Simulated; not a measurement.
# Single-point calculation, with input and output: Zr3O

The run: single-point calculation of Zr3O (R32, 16 atoms in the cell). Method and program: DFT PBEsol, scalar-relativistic, plane waves, PAW, no spin polarisation.

The structure derives from a Materials Project entry. It belongs to a series of runs on one base structure; here: the database's cell and atoms.

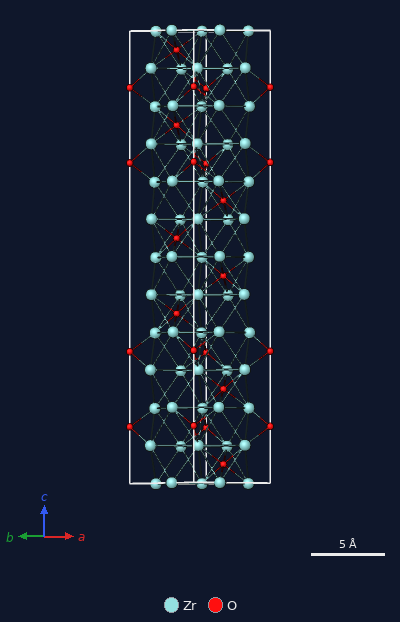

Fig. 1: The structure as given in the input (ball-and-stick view of the cell 3 times as large as that of the calculation, set on its symmetry axes, seen at an oblique angle). An atom can appear more than once, as a periodic image. Near neighbours in the periodic cell (some may lie outside the picture): Zr has 2 O at 2.27 to 2.28 Å and 12 Zr at 3.17 to 3.35 Å; O has 6 Zr at 2.27 to 2.28 Å.

Summary:

- outcome: converged
- space group (tolerance 0.01 Å): R32 (155)
- electrons treated: 168
- free energy: −51800.2975 eV
- Fermi energy: 14.607 eV
- gap on the k-point mesh: none (metallic)
- pressure: −4.42 GPa
- largest force (length of the vector): 0.118 eV/Å
- hardware: 4 threads of Intel Xeon (Sapphire Rapids), 192 GiB of memory available, shared host
- wall time: 29 s (CPU time 1.9 min)
- peak memory: 1.3 GiB

Input:
```yaml
crystal:
  lattice:
    - [2.8266712774, 1.6319794229, 10.3895621858]
    - [-2.8266712774, 1.6319794229, 10.3895621858]
    - [0.0, -3.2639588458, 10.3895621858]
  atoms:
    - { symbol: Zr, position: [0.5, 0.83973998, 0.16026002] }
    - { symbol: Zr, position: [0.16026002, 0.5, 0.83973998] }
    - { symbol: Zr, position: [0.4153646, 0.07597381, 0.75786372] }
    - { symbol: Zr, position: [0.0, 0.34210396, 0.65789604] }
    - { symbol: Zr, position: [0.34210396, 0.65789604, 0.0] }
    - { symbol: Zr, position: [0.24213628, 0.92402619, 0.5846354] }
    - { symbol: Zr, position: [0.65789604, 0.0, 0.34210396] }
    - { symbol: Zr, position: [0.92402619, 0.5846354, 0.24213628] }
    - { symbol: Zr, position: [0.75786372, 0.4153646, 0.07597381] }
    - { symbol: Zr, position: [0.83973998, 0.16026002, 0.5] }
    - { symbol: Zr, position: [0.5846354, 0.24213628, 0.92402619] }
    - { symbol: Zr, position: [0.07597381, 0.75786372, 0.4153646] }
    - { symbol: O, position: [0.29153729, 0.29153729, 0.29153729] }
    - { symbol: O, position: [0.12518051, 0.12518051, 0.12518051] }
    - { symbol: O, position: [0.70846271, 0.70846271, 0.70846271] }
    - { symbol: O, position: [0.87481949, 0.87481949, 0.87481949] }
basis:
  ecutwfc: 420
kpoints:
  mp_grid: { grid: [6, 6, 6] }
hamiltonian:
  xc: pbesol
scf:
  occupations: { method: gaussian, width: 0.1 }
output:
  forces: true
  stress: true
  eigenvalues: true
  populations: true
```

Run as:
```bash
dft run input.yaml --threads 4 --pin off --max-ram 10240MiB --backend cpu --events-out ev --progress --plain --runs-dir out
```

Output:
```
basis.fft_grid_basis auto: the FFT boxes are laid along the combinations [[1, 0, -1], [0, 1, -1], [0, 0, 1]] of the cell's own vectors, 5.653, 5.653 and 10.890 Å long. The dense box has 40×40×75 points. Along the cell's own vectors, as sized, it would have 75×75×75, 3.52 times as many. Of the 6 symmetry operations that the crystal satisfies within crystal.symmetry.tolerance (time reversal apart; of a slab, those that keep its plane) the dense box along the cell's own vectors carries 6, and the one as laid loses 4 of those. basis.fft_grid_basis: typed keeps the cell's own vectors: state it where this run's energies or levels are differenced outside the engine with another run's, or held beside a run that keeps those vectors.
Engine: dft, x86_64-unknown-linux-gnu
Pseudopotentials: kind: paw
Pseudopotential: Zr, paw, valence charge 12, recommended cutoff 420 eV (normal), Zr.paw
Pseudopotential: O, paw, valence charge 6, recommended cutoff 420 eV (normal), O.paw
Functional definition: PBEsol
  exchange = pbesol_x
  correlation = pbesol_c
Crystal: 16 atoms, lattice volume = 287.567 Å³
Basis set: ecut = 420 eV, 5633 PW (Γ), FFT grids on a1−a3, a2−a3, a3, exchange–correlation on 80×80×150 points (8 copies of the dense FFT grid, shifted against one another)
Bands: 101, of which v1, the nominal top of the filled ones, is band 84 counted from 1 (83 counted from 0)
Symmetry: 6 space group operations
Space group: R32 (ITA 155), of the structure as read, at distance tolerance 6.6e-5 Å
k-points: 32 of 216 (time reversal used)
Non-local potential: Zr, projectors of the file, l = 0: 3, l = 1: 2, l = 2: 2, l = 3: 2
Non-local potential: O, projectors of the file, l = 0: 2, l = 1: 2, l = 2: 1
PAW form: soft (Blöchl's): semilocal exchange-correlation on the pseudo side does not see the compensation charge
PAW frozen core: Zr, regenerated for the run's functional, and the local potential with it (the file was generated under x = pbe(κ = 0.804, μ = 0.2195149727645171), c = pbe(β = 0.06672455060314922))
PAW frozen core: O, regenerated for the run's functional, and the local potential with it (the file was generated under x = pbe(κ = 0.804, μ = 0.2195149727645171), c = pbe(β = 0.06672455060314922))
PAW one-centre angular grid: Zr, 590 points (default); XC on 64 Gauss nodes
PAW one-centre angular grid: O, 110 points (default); XC on 64 Gauss nodes
Initial density: superposition of atomic densities (neutral atoms: chi_scale 0, normalization atom), corrected by the library's trained network
Initial wavefunctions: pseudopotential atomic-orbital guess
Functional: x = pbesol(κ = 0.804, μ = 0.12345679012345678), c = pbesol(β = 0.046)
SCF iter   1: F=—  HF=-51800.333441 eV  |F-HF|=—  |Δ(HF+E_count)|=         —  Δρ=6.61e-3  dr2=1.39e-1  ethr=1.77e-3  ⟨swp⟩=6.1  Hψ=12988  notcnv=0
preconditioner: auto → Kerker (q_TF=auto, 2.495 Å⁻¹)  [metal: Δε(μ)=0.027 eV  Ē_g=4.827 eV  σ=0.100 eV  W_gap=0.15  n_scr=68 (ndim 8)  ℏωp=17.5 eV  f_vac=0.000  D(μ)=7.62/eV (n_scr^D=42)]
SCF iter   2: F=—  HF=-51800.313966 eV  |F-HF|=—  |Δ(HF+E_count)|=   1.95e-2  Δρ=3.66e-3  dr2=6.18e-2  ethr=8.29e-5  ⟨swp⟩=1.2  Hψ=3771  notcnv=0
SCF iter   3: F=—  HF=-51800.300121 eV  |F-HF|=—  |Δ(HF+E_count)|=   1.38e-2  Δρ=2.13e-3  dr2=1.08e-2  ethr=3.68e-5  ⟨swp⟩=2.0  Hψ=4015  notcnv=0
SCF iter   4: F=—  HF=-51800.297360 eV  |F-HF|=—  |Δ(HF+E_count)|=   2.76e-3  Δρ=4.58e-4  dr2=8.36e-4  ethr=6.45e-6  ⟨swp⟩=2.0  Hψ=4135  notcnv=0
SCF iter   5: F=—  HF=-51800.297138 eV  |F-HF|=—  |Δ(HF+E_count)|=   2.22e-4  Δρ=9.08e-5  dr2=3.34e-5  ethr=4.98e-7  ⟨swp⟩=2.4  Hψ=4974  notcnv=0
SCF iter   6: F=—  HF=-51800.297486 eV  |F-HF|=—  |Δ(HF+E_count)|=   3.48e-4  Δρ=2.99e-5  dr2=4.07e-6  ethr=1.99e-8  ⟨swp⟩=2.0  Hψ=4332  notcnv=0
SCF iter   7: F=—  HF=-51800.297486 eV  |F-HF|=—  |Δ(HF+E_count)|=   5.61e-7  Δρ=1.17e-5  dr2=7.83e-7  ethr=2.42e-9  ⟨swp⟩=2.0  Hψ=4177  notcnv=0
SCF iter   8: F=-51800.297486 eV  HF=-51800.297486 eV  |F-HF|=3.76e-8  |Δ(HF+E_count)|=   1.18e-7  Δρ=4.70e-6  dr2=5.17e-8  ethr=5.95e-11  ⟨swp⟩=8.8  Hψ=12396  notcnv=0
SCF 1 converged in 8 iterations: F = -51800.297486 eV  dr2 = 5.17e-8
  greatest PAW one-centre occupation: 0.996 electrons in one spin orbital (limit 2), on the Zr atom at site 6 (counted from 0), in its partial waves of l = 0
```

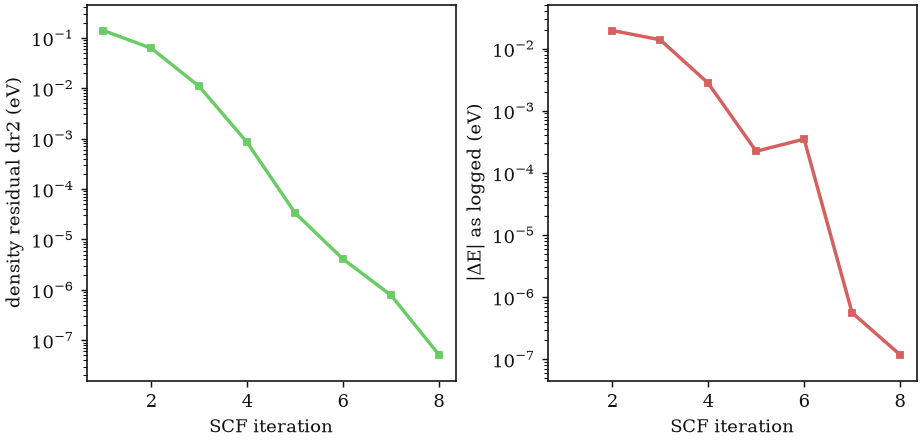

Fig. 2: Convergence of the self-consistent field: density residual dr2 and size of the energy change against the SCF iteration. The residual falls at every step.

```
SCF converged after 8 iterations
Free energy (F): -51800.297486 eV
Harris-Foulkes:  -51800.297486 eV  (|F-HF|=3.76e-8)
Internal energy: -51800.258640 eV  (E = F + TS)
E sigma→0 (E₀):  -51800.278063 eV
Entropy (-TS):   -0.038845 eV (-2.428 meV/atom)
Fermi energy:    14.607334 eV
--- Per-component energies (eV) ---
  E_band       = -1028.375110
  E_kinetic    = 4700.917104
  E_local      = -8765.190793  (includes V_loc(G=0)·N_el)
  E_nonlocal   = 1168.297581
  E_hartree    = 2825.418487
  E_xc         = -2220.818769
  E_vxc        = -2663.521955  (∫ρ·V_xc dr)
  E_paw        = -35408.976273  (= ΣΔE_a)
  E_vpaw       = -1119.725032  (= ΣTr[D̂ρ^β])
  E_aug_tail   = 0.009963  (compensation charges beyond the density's cutoff)
  E_ewald      = -14102.045737
  E_core_change = 2.129797  (= ΣΔE_core)
  E_smearing   = -0.038845  (= −TS)
  E_closure    = 0.000000  (closes the sum)
  Σ components = -51800.297486   (vs F -51800.297486, Δ=0.00e0)
--- Forces (eV/Å), atoms counted from 1 ---
  atom   1  Zr    -0.05879634     0.10183825     0.00000000
  atom   2  Zr    -0.05879634    -0.10183825     0.00000000
  atom   3  Zr     0.03891907    -0.09086597    -0.00601935
  atom   4  Zr    -0.04458470     0.07722296     0.00000000
  atom   5  Zr     0.08916939    -0.00000000     0.00000000
  atom   6  Zr    -0.09815177    -0.01172808     0.00601935
  atom   7  Zr    -0.04458470    -0.07722296     0.00000000
  atom   8  Zr     0.03891907     0.09086597     0.00601935
  atom   9  Zr     0.05923270     0.07913789    -0.00601935
  atom  10  Zr     0.11759268     0.00000000     0.00000000
  atom  11  Zr     0.05923270    -0.07913789     0.00601935
  atom  12  Zr    -0.09815177     0.01172808    -0.00601935
  atom  13  O     -0.00000000    -0.00000000     0.00466840
  atom  14  O      0.00000000     0.00000000    -0.00252204
  atom  15  O     -0.00000000     0.00000000    -0.00466840
  atom  16  O     -0.00000000    -0.00000000     0.00252204
  max |Σ_I F_I| component: 3.69e-17 eV/Å
--- Stress (GPa, compression-positive) ---
       -4.579629       0.000000       0.000000
        0.000000      -4.579629       0.000000
        0.000000       0.000000      -4.097523
  P = ⅓ Tr σ = -4.4189 GPa (-44.189 kbar)
--- Band table (eV; the first three rows and the last of 32) ---
  k-point 0: bands = ["-34.2328", "-34.1626", "-34.1550", "-34.0834", "-34.0736", "-34.0736", "-34.0698", "-34.0698", "-34.0618", "-34.0618", "-34.0584", "-34.0584", "-13.2871", "-12.8588", "-12.8535", "-12.6171", "-12.6171", "-12.6007", "-12.6007", "-12.5364", "-12.4445", "-12.4066", "-12.4066", "-12.3850", "-12.3806", "-12.3806", "-12.3072", "-12.2496", "-12.2317", "-12.2142", "-12.1764", "-12.1764", "-12.1566", "-12.1410", "-12.1410", "-12.0026", "-12.0026", "-11.9862", "-11.9862", "-11.9197", "-11.9197", "-11.8655", "-11.8655", "-11.8528", "-11.8528", "-11.8071", "-11.8071", "-11.8030", "-5.9237", "-5.4123", "-5.4107", "-4.9641", "7.3459", "7.3571", "7.3571", "7.3997", "7.3997", "7.7435", "7.7445", "8.3410", "8.3410", "8.3518", "8.4369", "8.4369", "9.9550", "11.8792", "11.8972", "12.9451", "13.1166", "13.1400", "13.1400", "13.2972", "13.3219", "13.3281", "13.3281", "13.5156", "13.8007", "13.8007", "13.9587", "13.9587", "14.5387", "14.5518", "14.7536", "14.7536", "14.7817", "14.8015", "14.8015", "15.0187", "15.0187", "15.1946", "15.1946", "15.2790", "15.8525", "15.8525", "16.3795", "16.3795", "16.4179", "16.4179", "16.7315", "16.9853", "17.0690"]
  k-point 1: bands = ["-34.2226", "-34.1591", "-34.1444", "-34.0870", "-34.0817", "-34.0800", "-34.0774", "-34.0766", "-34.0631", "-34.0602", "-34.0554", "-34.0540", "-13.2547", "-12.9350", "-12.8628", "-12.6878", "-12.6223", "-12.5767", "-12.5501", "-12.5107", "-12.4689", "-12.4639", "-12.4195", "-12.3753", "-12.3146", "-12.2870", "-12.2666", "-12.2454", "-12.2362", "-12.2066", "-12.1739", "-12.1699", "-12.1129", "-12.1031", "-12.0844", "-12.0466", "-12.0149", "-11.9763", "-11.9657", "-11.9538", "-11.9487", "-11.9050", "-11.8813", "-11.8762", "-11.8650", "-11.8599", "-11.8141", "-11.8117", "-5.8558", "-5.4527", "-5.3742", "-5.0199", "7.2188", "7.2776", "7.4080", "7.5131", "7.6105", "7.7811", "7.8213", "8.1082", "8.1924", "8.3426", "8.4414", "8.5114", "10.2510", "11.8404", "12.1204", "12.7503", "12.8037", "12.8535", "12.9947", "13.0999", "13.2746", "13.3500", "13.4968", "13.5337", "13.6814", "13.9045", "13.9492", "14.0344", "14.2719", "14.4066", "14.4922", "14.6833", "14.7656", "14.8285", "14.9048", "15.0003", "15.0907", "15.1560", "15.3447", "15.6625", "15.8329", "16.0805", "16.2612", "16.3578", "16.4315", "16.4928", "16.5536", "16.7787", "16.8561"]
  k-point 2: bands = ["-34.1947", "-34.1452", "-34.1224", "-34.1154", "-34.0963", "-34.0905", "-34.0877", "-34.0746", "-34.0687", "-34.0591", "-34.0553", "-34.0526", "-13.1674", "-13.0177", "-12.8744", "-12.7785", "-12.6185", "-12.5563", "-12.5340", "-12.5287", "-12.4719", "-12.4443", "-12.3938", "-12.3613", "-12.3220", "-12.2633", "-12.2294", "-12.2082", "-12.1804", "-12.1472", "-12.1293", "-12.1145", "-12.1032", "-12.0850", "-12.0635", "-12.0439", "-12.0251", "-12.0090", "-12.0008", "-11.9882", "-11.9753", "-11.9299", "-11.9252", "-11.9074", "-11.8945", "-11.8890", "-11.8422", "-11.8359", "-5.6870", "-5.4860", "-5.3499", "-5.1664", "7.1902", "7.2925", "7.5141", "7.5768", "7.7209", "7.8047", "7.8753", "7.9471", "8.1466", "8.2674", "8.3760", "8.4780", "10.9675", "11.9723", "12.3435", "12.3806", "12.4550", "12.6119", "12.7090", "12.9674", "13.1557", "13.2534", "13.3835", "13.4470", "13.6602", "13.7377", "13.7569", "13.8160", "13.9742", "14.0626", "14.2050", "14.3482", "14.6065", "14.9246", "15.1768", "15.3727", "15.4091", "15.5576", "15.6756", "15.7075", "15.9888", "16.0623", "16.2838", "16.3128", "16.5747", "16.6486", "16.7680", "16.8064", "17.0072"]
  k-point 31: bands = ["-34.2122", "-34.2105", "-34.1070", "-34.1042", "-34.0729", "-34.0729", "-34.0709", "-34.0709", "-34.0606", "-34.0606", "-34.0591", "-34.0591", "-13.1591", "-13.1563", "-12.6796", "-12.6796", "-12.6071", "-12.5517", "-12.4938", "-12.4938", "-12.4685", "-12.4477", "-12.4232", "-12.4232", "-12.3962", "-12.3962", "-12.3471", "-12.3191", "-12.2146", "-12.1696", "-12.1696", "-12.1544", "-12.1544", "-12.1517", "-12.0613", "-12.0613", "-11.9534", "-11.9521", "-11.9415", "-11.9415", "-11.8979", "-11.8979", "-11.8957", "-11.8957", "-11.8234", "-11.8234", "-11.8195", "-11.8195", "-5.7676", "-5.7621", "-5.0959", "-5.0842", "7.1705", "7.1705", "7.4420", "7.4722", "7.8403", "7.8403", "7.9252", "7.9252", "8.1037", "8.1224", "8.5979", "8.5979", "10.5744", "10.5804", "12.7483", "12.9336", "13.0508", "13.1150", "13.1751", "13.1751", "13.3389", "13.3389", "13.4557", "13.5529", "13.5529", "13.7310", "14.3709", "14.3709", "14.4575", "14.5266", "14.5266", "14.5543", "14.7822", "14.7822", "15.0110", "15.0361", "15.0361", "15.0458", "15.1552", "15.1552", "15.9569", "15.9569", "16.2346", "16.2346", "16.3904", "16.7575", "16.9562", "16.9562", "17.0278"]
--- Löwdin populations: 16 sites ---
  site symbol       q [e]
     0     Zr     11.7309
     1     Zr     11.7309
     2     Zr     11.7320
     3     Zr     11.7342
     4     Zr     11.7342
     5     Zr     11.7320
     6     Zr     11.7342
     7     Zr     11.7320
     8     Zr     11.7320
     9     Zr     11.7309
    10     Zr     11.7320
    11     Zr     11.7320
    12      O      6.5363
    13      O      6.5361
    14      O      6.5363
    15      O      6.5361
  spilling = 0.006355 (of n_electrons = 168.000000)
```

File populations.tsv:
```
# site	symbol	l	j	q
# orbitals = lowdin
# n_electrons = 168.000000
# spilling = 0.006355
0	Zr	0_4S	-	1.943864
0	Zr	0_5S	-	0.726450
0	Zr	1_4P	-	5.977274
0	Zr	2_4D	-	3.083360
1	Zr	0_4S	-	1.943864
1	Zr	0_5S	-	0.726450
1	Zr	1_4P	-	5.977274
1	Zr	2_4D	-	3.083360
2	Zr	0_4S	-	1.943475
2	Zr	0_5S	-	0.724649
2	Zr	1_4P	-	5.976802
2	Zr	2_4D	-	3.087107
3	Zr	0_4S	-	1.943134
3	Zr	0_5S	-	0.721252
3	Zr	1_4P	-	5.976307
3	Zr	2_4D	-	3.093486
4	Zr	0_4S	-	1.943134
4	Zr	0_5S	-	0.721252
4	Zr	1_4P	-	5.976307
4	Zr	2_4D	-	3.093486
5	Zr	0_4S	-	1.943475
5	Zr	0_5S	-	0.724649
5	Zr	1_4P	-	5.976802
5	Zr	2_4D	-	3.087107
6	Zr	0_4S	-	1.943134
6	Zr	0_5S	-	0.721252
6	Zr	1_4P	-	5.976307
6	Zr	2_4D	-	3.093486
7	Zr	0_4S	-	1.943475
7	Zr	0_5S	-	0.724649
7	Zr	1_4P	-	5.976802
7	Zr	2_4D	-	3.087107
8	Zr	0_4S	-	1.943475
8	Zr	0_5S	-	0.724649
8	Zr	1_4P	-	5.976802
8	Zr	2_4D	-	3.087107
9	Zr	0_4S	-	1.943864
9	Zr	0_5S	-	0.726450
9	Zr	1_4P	-	5.977274
9	Zr	2_4D	-	3.083360
10	Zr	0_4S	-	1.943475
10	Zr	0_5S	-	0.724649
10	Zr	1_4P	-	5.976802
10	Zr	2_4D	-	3.087107
11	Zr	0_4S	-	1.943475
11	Zr	0_5S	-	0.724649
11	Zr	1_4P	-	5.976802
11	Zr	2_4D	-	3.087107
12	O	0_2S	-	1.683443
12	O	1_2P	-	4.852849
13	O	0_2S	-	1.685352
13	O	1_2P	-	4.850784
14	O	0_2S	-	1.683443
14	O	1_2P	-	4.852849
15	O	0_2S	-	1.685352
15	O	1_2P	-	4.850784
```

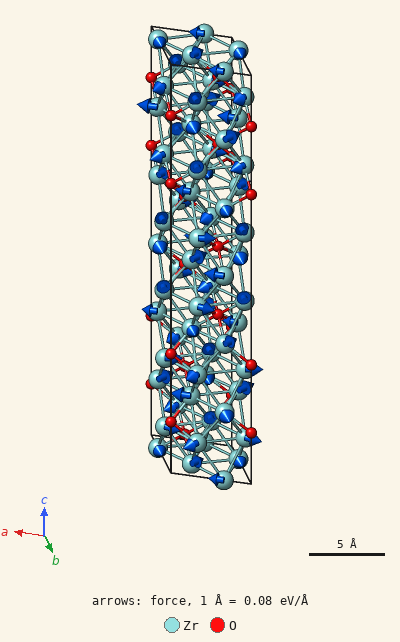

Fig. 3: Forces on the atoms as blue arrows (ball-and-stick view of the cell 3 times as large as that of the calculation, set on its symmetry axes, seen at an oblique angle); the smallest are left out. The largest act on Zr1, Zr2, Zr10 (0.12 eV/Å); Zr3, Zr6, Zr8, Zr9, Zr11, Zr12 (0.10 eV/Å); Zr4, Zr5, Zr7 (0.09 eV/Å). Atoms are counted from 1 in the order of the input and aren't labelled in the picture. The geometry is not a stationary point of this energy.

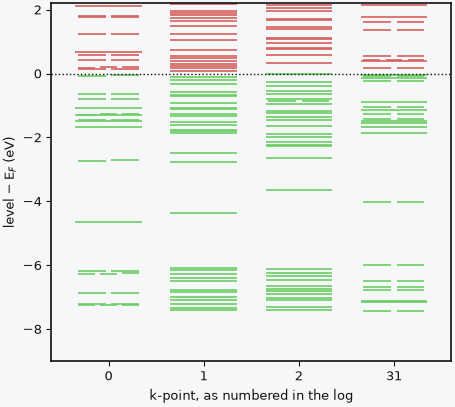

Fig. 4: Kohn–Sham levels near the Fermi level (dotted) at the few k-points that the log prints; levels within 0.02 eV of each other stand side by side. The system is metallic on the full mesh.
